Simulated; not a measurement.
# CH (quartet): correlated methods under varied settings at distance C1–H2 = 2.437 Å

What do other methods and options give for CH (quartet) at this geometry, and how long do they take?

The runs use an electronic-structure code, Gaussian basis; the settings change from run to run.

14 further runs of the same task are left out: 10 that didn't finish, 4 set aside as unsound or not needed. Runs told in other sessions of the task aren't counted.

### Step 1. The geometry

The geometry derives from a PBE0/def2-TZVP stationary point (not a proven minimum). One bond is set to the value named and the two fragments are kept rigid.

2 atoms, charge 0, spin multiplicity 4.

Atoms are counted from 1 here; the program's logs count them from 0.

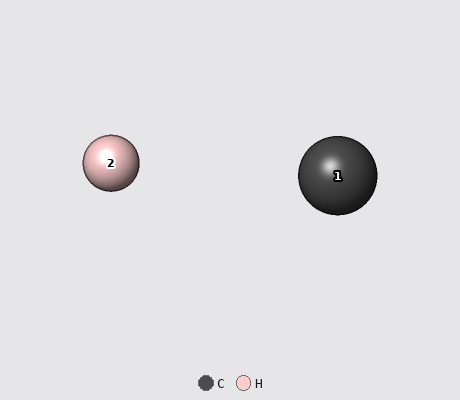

The geometry (carbon dark grey, hydrogen pink); atoms are numbered from 1 in the order of the file.

Coordinates:

```xyz
2
CH
C     0.00000    0.00000    0.00000
H     0.00000    0.00000    2.43700
```

### Step 2. NEVPT4(SD)(3,5)/def2-SVP

The input, in.yaml:

```yaml
crystal:
  periodic: [false, false, false]
  atoms:
    - {symbol: C, position_ang: [0.000000, 0.000000, 0.000000]}
    - {symbol: H, position_ang: [0.000000, 0.000000, 2.437000]}
basis:
  gaussian: {orbitals: def2-SVP, fitting: {mean_field: def2-universal-jkfit}}
magnetization: {spin_polarized: false, initial_magnetization: 3}
correlation: {method: fic_nevpt4_sd, electrons: valence, active_space: {window: {electrons: 3, orbitals: 5}}}
accuracy: high
scf: {lower_state_search: off}
```

On the command line:

```sh
$ dft run in.yaml --threads 1 --pin off --events-out ev --progress --plain --max-ram 2393MiB
```

What it wrote:

```text
Functional definition: HF
  name "HF"
  cite "Fock, Z. Phys. 61, 126 (1930) doi:10.1007/BF01340294"
  parent pbe
  exchange = exact_x
  correlation = 0
these checks for a lower state are left out or cut short: stability, starts, cluster_reference, orbital_swaps, neighbouring_geometries, increment
93 factors; integrals over basis functions are off by at most 6.1e-1 eV
mean field evaluation 1: about -1036.4547 eV, gradient 8.0e0 eV
mean field evaluation 2: about -1037.7385 eV, gradient 2.6e0 eV
mean field evaluation 4: about -1037.8597 eV, gradient 1.8e-1 eV
mean field -1037.86028057 eV, -38.1406618241 hartree, gradient 1.7e-8 eV, S^2 3.750000; 0 other end points of the search recorded, 0 dependent functions left out
reference -1037.86028057 eV, -38.1406618241 hartree; 5, 2 occupied and 14, 17 virtual orbitals, 93 factors
state -1037.96181981 eV, -38.1443933223 hartree
state -1037.96181981 eV, -38.1443933223 hartree; corrected -1039.86434066 eV, -38.2143096740 hartree
Total energy: -1039.86434066 eV, -38.2143096740 hartree
Checks for a lower state left out: stability, starts, cluster_reference, orbital_swaps, neighbouring_geometries, increment
```

Run time: 0.3 s. Hardware: 1 thread of INTEL XEON PLATINUM 8581C at 2.30GHz, shared host.

From the report: 4 determinants; active occupations 1.00, 1.00, 1.00, 0.00, 0.00.

### Step 3. MP2 on ROHF/6-31G

The input, in.yaml:

```yaml
crystal:
  periodic: [false, false, false]
  atoms:
    - {symbol: C, position_ang: [0.000000, 0.000000, 0.000000]}
    - {symbol: H, position_ang: [0.000000, 0.000000, 2.437000]}
basis:
  gaussian: {orbitals: 6-31G}
magnetization: {spin_polarized: false, initial_magnetization: 3}
correlation: {method: mp2, electrons: all}
```

The command is unchanged.

What it wrote:

```text
Functional definition: HF
  name "HF"
  cite "Fock, Z. Phys. 61, 126 (1930) doi:10.1007/BF01340294"
  parent pbe
  exchange = exact_x
  correlation = 0
159 factors; integrals over basis functions are off by at most 1.8e-4 eV
mean field evaluation 1: about -1037.5294 eV, gradient 8.0e0 eV
mean field evaluation 2: about -1037.5296 eV, gradient 8.0e0 eV
mean field evaluation 4: about -1038.8019 eV, gradient 6.3e-1 eV
mean field evaluation 8: about -1038.8075 eV, gradient 4.5e-4 eV
mean field evaluation 16: about -1038.5427 eV, gradient 1.9e-6 eV
mean field evaluation 32: about -1038.8074 eV, gradient 7.2e-2 eV
mean field -1038.80750543 eV, -38.1754716957 hartree, gradient 3.1e-6 eV, S^2 3.750000; 7 other end points of the search recorded, 0 dependent functions left out
mean field evaluation 64: about -1038.8393 eV, gradient 8.3e-4 eV
reference -1038.80750543 eV, -38.1754716957 hartree; 5, 2 occupied and 6, 9 virtual orbitals, 159 factors
second order -0.68049769 eV of doubles, -0.01962371 eV of singles
Total energy: -1039.50762683 eV, -38.2012006824 hartree
```

It took 0.09 s on 1 thread of INTEL XEON PLATINUM 8581C at 2.30GHz, shared host.

### Step 4. CCSD(T)/def2-SVP

The input, in.yaml:

```yaml
crystal:
  periodic: [false, false, false]
  atoms:
    - {symbol: C, position_ang: [0.000000, 0.000000, 0.000000]}
    - {symbol: H, position_ang: [0.000000, 0.000000, 2.437000]}
basis:
  gaussian: {orbitals: def2-SVP}
magnetization: {spin_polarized: false, initial_magnetization: 3}
hamiltonian: {xc: {name: r2SCAN}, pseudopotentials: {relativity: scalar}}
correlation: {method: ccsd_t, electrons: outside_noble_gas}
scf: {lower_state_search: off}
output: {forces: true}
```

Launched as before.

What it wrote (excerpt; [...] marks lines left out):

```text
Functional definition: r2SCAN
  name "r2SCAN"
  cite "Furness, Kaplan, Ning, Perdew & Sun, J. Phys. Chem. Lett. 11, 8208 (2020) doi:10.1021/acs.jpclett.0c02405"
  cite "Furness, Kaplan, Ning, Perdew & Sun, J. Phys. Chem. Lett. 11, 9248 (2020) doi:10.1021/acs.jpclett.0c03077"
  parent r2scan
[...]
197 factors; integrals over basis functions are off by at most 4.1e-4 eV
[...]
mean field -1042.35075311 eV, -38.3056836463 hartree, gradient 1.6e-6 eV, S^2 3.750000; 0 other end points of the search recorded, 0 dependent functions left out
1 core orbitals not correlated: weight in the atoms' cores, before any rotation towards them, 1.000 or more for the frozen orbitals, at most 0.000 for the correlated occupied ones
reference -1038.05678965 eV, -38.1478833994 hartree; 4, 1 occupied and 14, 17 virtual orbitals, 197 factors
second order -1.48388169 eV of doubles, -0.19445500 eV of singles
cycle   1  -2.02342712 eV  change   -3.4e-1 eV  update   4.7e-2
[...]
cycle  16  -2.20649188 eV  change    2.0e-7 eV  update   1.0e-7
perturbative correction -0.03158324 eV, -0.0011606628 hartree
[...]
Total energy: -1040.29486477 eV, -38.2301311433 hartree
Relativity: scalar
Atom 0 at     0.000000     0.000000     0.000000 Å, force     0.000000    -0.000000     0.136520 eV/Å
Atom 1 at     0.000000     0.000000     2.437000 Å, force     0.000000    -0.000000    -0.136520 eV/Å
Dipole moment:     0.000000    -0.000000     0.035436 e Å
Checks for a lower state left out: starts, cluster_reference, orbital_swaps, neighbouring_geometries, increment
```

Wall time 0.72 s (1 thread of INTEL XEON PLATINUM 8581C at 2.30GHz, shared host).

From the report: correlation -2.2381 eV; T1 0.039; largest double amplitude 0.10. The orbitals are Kohn-Sham ones, so correlation energy and T1 don't compare with those on Hartree-Fock orbitals.

### Step 5. CCSD(T) on ROHF/cc-pVTZ

The input, in.yaml:

```yaml
crystal:
  periodic: [false, false, false]
  atoms:
    - {symbol: C, position_ang: [0.000000, 0.000000, 0.000000]}
    - {symbol: H, position_ang: [0.000000, 0.000000, 2.437000]}
basis:
  gaussian: {orbitals: cc-pVTZ}
magnetization: {spin_polarized: false, initial_magnetization: 3}
hamiltonian: {pseudopotentials: {relativity: scalar}}
correlation: {method: ccsd_t, electrons: valence}
scf: {lower_state_search: full}
```

Launched as before.

What it wrote (excerpt; [...] marks lines left out):

```text
Functional definition: HF
  name "HF"
  cite "Fock, Z. Phys. 61, 126 (1930) doi:10.1007/BF01340294"
  parent pbe
[...]
243 factors; integrals over basis functions are off by at most 1.9e-3 eV
[...]
mean field -1039.51048203 eV, -38.2013056093 hartree, gradient 1.8e-6 eV, S^2 3.750000; 12 other end points of the search recorded, 0 dependent functions left out
[...]
determinant -1039.51048203 eV, -38.2013056093 hartree, with singles and doubles -1042.11808276 eV, -38.2971331682 hartree
determinant -1039.23714411 eV, -38.1912606258 hartree, with singles and doubles -1041.83194986 eV, -38.2866179783 hartree
determinant -1039.51048203 eV, -38.2013056093 hartree, with singles and doubles -1042.06021998 eV, -38.2950067505 hartree
determinant -1039.23714411 eV, -38.1912606258 hartree, with singles and doubles -1041.77296082 eV, -38.2844501711 hartree
1 core orbitals not correlated: weight in the atoms' cores, before any rotation towards them, 1.000 or more for the frozen orbitals, at most 0.000 for the correlated occupied ones
reference -1039.51048203 eV, -38.2013056093 hartree; 4, 1 occupied and 39, 42 virtual orbitals, 243 factors
second order -1.90841458 eV of doubles, -0.08516409 eV of singles
cycle   1  -2.54973844 eV  change   -4.9e-7 eV  update   4.2e-6
perturbative correction -0.06174726 eV, -0.0022691701 hartree
Total energy: -1042.12196774 eV, -38.2972759387 hartree
Relativity: scalar
```

Run time: 1.1 s. Hardware: 1 thread of INTEL XEON PLATINUM 8581C at 2.30GHz, shared host.

From the report: correlation -2.6115 eV; T1 0.020; largest double amplitude 0.09.

### Step 6. HF (UHF)/cc-pVTZ

The input, in.yaml:

```yaml
crystal:
  periodic: [false, false, false]
  atoms:
    - {symbol: C, position_ang: [0.000000, 0.000000, 0.000000]}
    - {symbol: H, position_ang: [0.000000, 0.000000, 2.437000]}
basis:
  gaussian: {orbitals: cc-pVTZ}
magnetization: {spin_polarized: true, initial_magnetization: 3}
hamiltonian: {xc: hf}
output: {forces: true, orbitals: {seedname: orbitals}}
```

Same command.

What it wrote (excerpt; [...] marks lines left out):

```text
Functional definition: HF
  name "HF"
  cite "Fock, Z. Phys. 61, 126 (1930) doi:10.1007/BF01340294"
  parent pbe
[...]
277 factors; their error is unknown
[...]
mean field -1039.25056043 eV, -38.1917536664 hartree, gradient 7.0e-6 eV, S^2 3.760282; 3 other end points of the search recorded, 0 dependent functions left out
[...]
reference -1039.25056043 eV, -38.1917536664 hartree; 5, 2 occupied and 39, 42 virtual orbitals, 277 factors
Total energy: -1039.25056043 eV, -38.1917536664 hartree
Atom 0 at     0.000000     0.000000     0.000000 Å, force    -0.000000     0.000000     0.041867 eV/Å
Atom 1 at     0.000000     0.000000     2.437000 Å, force     0.000000    -0.000000    -0.041867 eV/Å
Dipole moment:     0.000000    -0.000000     0.027212 e Å
```

Run time: 0.15 s. Hardware: 1 thread of INTEL XEON PLATINUM 8581C at 2.30GHz, shared host.

From the report: ⟨S²⟩ of the determinant 3.760 (pure quartet: 3.75).

### Step 7. BCCD(T) on ROHF/cc-pVDZ

The input, in.yaml:

```yaml
crystal:
  periodic: [false, false, false]
  atoms:
    - {symbol: C, position_ang: [0.000000, 0.000000, 0.000000]}
    - {symbol: H, position_ang: [0.000000, 0.000000, 2.437000]}
basis:
  gaussian: {orbitals: cc-pVDZ}
magnetization: {spin_polarized: false, initial_magnetization: 3}
correlation: {method: bccd_t, electrons: outside_noble_gas}
output: {forces: true}
```

The command is unchanged.

What it wrote (excerpt; [...] marks lines left out):

```text
Functional definition: HF
  name "HF"
  cite "Fock, Z. Phys. 61, 126 (1930) doi:10.1007/BF01340294"
  parent pbe
[...]
177 factors; integrals over basis functions are off by at most 6.4e-4 eV
[...]
mean field -1038.98528189 eV, -38.1820048600 hartree, gradient 8.8e-7 eV, S^2 3.750000; 7 other end points of the search recorded, 0 dependent functions left out
[...]
determinant -1038.98528189 eV, -38.1820048600 hartree, with singles and doubles -1041.11020367 eV, -38.2600942951 hartree
determinant -1038.71600616 eV, -38.1721091593 hartree, with singles and doubles -1040.83006510 eV, -38.2497993924 hartree
determinant -1038.98528189 eV, -38.1820048600 hartree, with singles and doubles -1041.11144209 eV, -38.2601398060 hartree
determinant -1038.71600616 eV, -38.1721091593 hartree, with singles and doubles -1040.83010390 eV, -38.2498008184 hartree
1 core orbitals not correlated: weight in the atoms' cores, before any rotation towards them, 1.000 or more for the frozen orbitals, at most 0.000 for the correlated occupied ones
reference -1038.98528189 eV, -38.1820048600 hartree; 4, 1 occupied and 14, 17 virtual orbitals, 177 factors
second order -1.46248416 eV of doubles, -0.07752824 eV of singles
cycle   1  -2.12795112 eV  change   -1.8e-3 eV  update   1.5e-3
[...]
cycle  13  -2.12653437 eV  change    2.0e-8 eV  update   1.2e-7
perturbative correction -0.02747226 eV, -0.0010095870 hartree
[...]
Total energy: -1041.13928853 eV, -38.2611631439 hartree
Atom 0 at     0.000000     0.000000     0.000000 Å, force     0.000000    -0.000000     0.143990 eV/Å
Atom 1 at     0.000000     0.000000     2.437000 Å, force     0.000000     0.000000    -0.143990 eV/Å
Dipole moment:     0.000000     0.000000     0.037985 e Å
```

Run time: 0.48 s. Hardware: 1 thread of INTEL XEON PLATINUM 8581C at 2.30GHz, shared host.

From the report: correlation -2.1540 eV; largest double amplitude 0.09.

### Step 8. CCSD on ROHF/6-31++G**

The input, in.yaml:

```yaml
crystal:
  periodic: [false, false, false]
  atoms:
    - {symbol: C, position_ang: [0.000000, 0.000000, 0.000000]}
    - {symbol: H, position_ang: [0.000000, 0.000000, 2.437000]}
basis:
  gaussian: {orbitals: "6-31++G**"}
magnetization: {spin_polarized: false, initial_magnetization: 3}
hamiltonian: {pseudopotentials: {relativity: none}}
correlation: {method: ccsd, electrons: all, diis_vectors: 1}
```

Launched as before.

What it wrote (excerpt; [...] marks lines left out):

```text
Functional definition: HF
  name "HF"
  cite "Fock, Z. Phys. 61, 126 (1930) doi:10.1007/BF01340294"
  parent pbe
[...]
224 factors; integrals over basis functions are off by at most 3.2e-4 eV
[...]
mean field -1038.90158238 eV, -38.1789289595 hartree, gradient 1.8e-6 eV, S^2 3.750000; 7 other end points of the search recorded, 0 dependent functions left out
[...]
determinant -1038.90158238 eV, -38.1789289595 hartree, with singles and doubles -1041.07486141 eV, -38.2587954908 hartree
determinant -1038.62883222 eV, -38.1689055763 hartree, with singles and doubles -1040.79839337 eV, -38.2486354780 hartree
determinant -1038.90158238 eV, -38.1789289595 hartree, with singles and doubles -1041.08642152 eV, -38.2592203172 hartree
determinant -1038.62883222 eV, -38.1689055763 hartree, with singles and doubles -1040.80710124 eV, -38.2489554863 hartree
reference -1038.90158238 eV, -38.1789289595 hartree; 5, 2 occupied and 20, 23 virtual orbitals, 224 factors
second order -1.58815159 eV of doubles, -0.07483074 eV of singles
cycle   1  -2.18483896 eV  change    1.8e-7 eV  update   4.1e-6
Total energy: -1041.08642134 eV, -38.2592203105 hartree
```

Wall time 0.42 s (1 thread of INTEL XEON PLATINUM 8581C at 2.30GHz, shared host).

From the report: correlation -2.1848 eV; T1 0.015; largest double amplitude 0.06.

### Step 9. CCSD on ROHF/STO-3G

The input, in.yaml:

```yaml
crystal:
  periodic: [false, false, false]
  atoms:
    - {symbol: C, position_ang: [0.000000, 0.000000, 0.000000]}
    - {symbol: H, position_ang: [0.000000, 0.000000, 2.437000]}
basis:
  gaussian: {orbitals: STO-3G}
magnetization: {spin_polarized: false, initial_magnetization: 3}
correlation: {method: ccsd, electrons: outside_noble_gas, diis_vectors: 2}
accuracy: high
```

The command is unchanged.

What it wrote (excerpt; [...] marks lines left out):

```text
Functional definition: HF
  name "HF"
  cite "Fock, Z. Phys. 61, 126 (1930) doi:10.1007/BF01340294"
  parent pbe
[...]
77 factors; integrals over basis functions are off by at most 4.2e-9 eV
[...]
mean field -1024.93033223 eV, -37.6654949866 hartree, gradient 2.1e-8 eV, S^2 3.750000; 6 other end points of the search recorded, 0 dependent functions left out
[...]
determinant -1024.93033223 eV, -37.6654949866 hartree, with singles and doubles -1025.47469871 eV, -37.6855000859 hartree
determinant -1024.74983262 eV, -37.6588617485 hartree, with singles and doubles -1025.29914864 eV, -37.6790487396 hartree
determinant -1024.93033223 eV, -37.6654949866 hartree, with singles and doubles -1025.48208255 eV, -37.6857714371 hartree
determinant -1024.74983262 eV, -37.6588617485 hartree, with singles and doubles -1025.30019106 eV, -37.6790870480 hartree
1 core orbitals not correlated: weight in the atoms' cores, before any rotation towards them, 1.000 or more for the frozen orbitals, at most 0.000 for the correlated occupied ones
reference -1024.93033223 eV, -37.6654949866 hartree; 4, 1 occupied and 1, 4 virtual orbitals, 77 factors
second order -0.26568524 eV of doubles, -0.00025973 eV of singles
cycle   1  -0.55176736 eV  change   -1.7e-5 eV  update   5.3e-6
[...]
cycle  18  -0.55178653 eV  change  -9.0e-11 eV  update  3.2e-10
Total energy: -1025.48211875 eV, -37.6857727674 hartree
```

Run time: 0.12 s. Hardware: 1 thread of INTEL XEON PLATINUM 8581C at 2.30GHz, shared host.

From the report: correlation -0.5518 eV; T1 0.007; largest double amplitude 0.11.

### Step 10. CCSD on UHF/cc-pVTZ-DK

The input, in.yaml:

```yaml
crystal:
  periodic: [false, false, false]
  atoms:
    - {symbol: C, position_ang: [0.000000, 0.000000, 0.000000]}
    - {symbol: H, position_ang: [0.000000, 0.000000, 2.437000]}
basis:
  gaussian: {orbitals: cc-pVTZ-DK, fitting: {mean_field: def2-universal-jkfit}, point_charges: [{charge: 0.50, position_ang: [3.703, 0.006, 0.965]}]}
magnetization: {spin_polarized: true, initial_magnetization: 3}
correlation: {method: ccsd, electrons: outside_noble_gas}
scf: {omitted_lower_state_checks: [cluster_reference]}
output: {forces: true}
```

Same command.

What it wrote (excerpt; [...] marks lines left out):

```text
Functional definition: HF
  name "HF"
  cite "Fock, Z. Phys. 61, 126 (1930) doi:10.1007/BF01340294"
  parent pbe
[...]
93 factors; integrals over basis functions are off by at most 1.5e0 eV
[...]
mean field -1039.69582962 eV, -38.2081170073 hartree, gradient 1.8e-6 eV, S^2 3.760625; 9 other end points of the search recorded, 0 dependent functions left out
1 core orbitals not correlated: weight in the atoms' cores, before any rotation towards them, 1.000 or more for the frozen orbitals, at most 0.000 for the correlated occupied ones
reference -1039.69582962 eV, -38.2081170073 hartree; 4, 1 occupied and 39, 42 virtual orbitals, 93 factors
second order -1.87253993 eV of doubles, -0.00000000 eV of singles
cycle   1  -2.24437491 eV  change   -3.7e-1 eV  update   4.7e-2
[...]
cycle  23  -2.43547727 eV  change   -2.6e-8 eV  update   9.0e-8
[...]
Total energy: -1042.13130688 eV, -38.2976191460 hartree
Relativity: scalar
Atom 0 at     0.000000     0.000000     0.000000 Å, force     0.049259     0.000080     0.214181 eV/Å
Atom 1 at     0.000000     0.000000     2.437000 Å, force    -0.018799    -0.000030    -0.193871 eV/Å
Dipole moment:    -0.049001    -0.000079     0.045074 e Å
Checks for a lower state left out: cluster_reference
```

Run time: 0.78 s. Hardware: 1 thread of INTEL XEON PLATINUM 8581C at 2.30GHz, shared host.

From the report: ⟨S²⟩ of the determinant 3.761 (pure quartet: 3.75); correlation -2.4355 eV; T1 0.012; largest double amplitude 0.08.

### Step 11. The runs in one table

Where basis and cores are those of an earlier FCI/cc-pVTZ run (-1041.7449 eV), and the records show the same count of frozen orbitals and kind of state, the miss against it is given; a blank cell means that this couldn't be shown.

```csv
level,correlated,functions,energy (eV),from FCI (meV),time
"NEVPT4(SD)(3,5)/def2-SVP",valence,19,-1039.8643,,0.3 s
MP2 on ROHF/6-31G,all,11,-1039.5076,,0.09 s
"CCSD(T)/def2-SVP (on r2SCAN orbitals, relativity set)",outside noble gas,19,-1040.2949,,0.72 s
CCSD(T) on ROHF/cc-pVTZ (relativity set),valence,44,-1042.1220,,1.1 s
HF (UHF)/cc-pVTZ,,44,-1039.2506,2494.4,0.15 s
BCCD(T) on ROHF/cc-pVDZ,outside noble gas,19,-1041.1393,,0.48 s
CCSD on ROHF/6-31++G**,all,25,-1041.0864,,0.42 s
CCSD on ROHF/STO-3G,outside noble gas,6,-1025.4821,,0.12 s
CCSD on UHF/cc-pVTZ-DK (beside a point charge),outside noble gas,44,-1042.1313,,0.78 s
```

### Step 12. Results

```
quantity                                            value
    runs                                                9
quickest                        MP2 on ROHF/6-31G, 0.09 s
 slowest  CCSD(T) on ROHF/cc-pVTZ (relativity set), 1.1 s
```

**Reading.** Total energies in different bases, with other cores or another treatment of relativity can't be set against each other. CCSD(T) on ROHF/cc-pVTZ (relativity set) took 12 times as long as MP2 on ROHF/6-31G; the jobs differ in more than the method. Hartree-Fock, CASSCF and CASCI lack dynamic correlation by design.

Hardware for the timed runs behind this: one thread of Intel Xeon Platinum 8581C. The machines were shared, and the program was a development build.
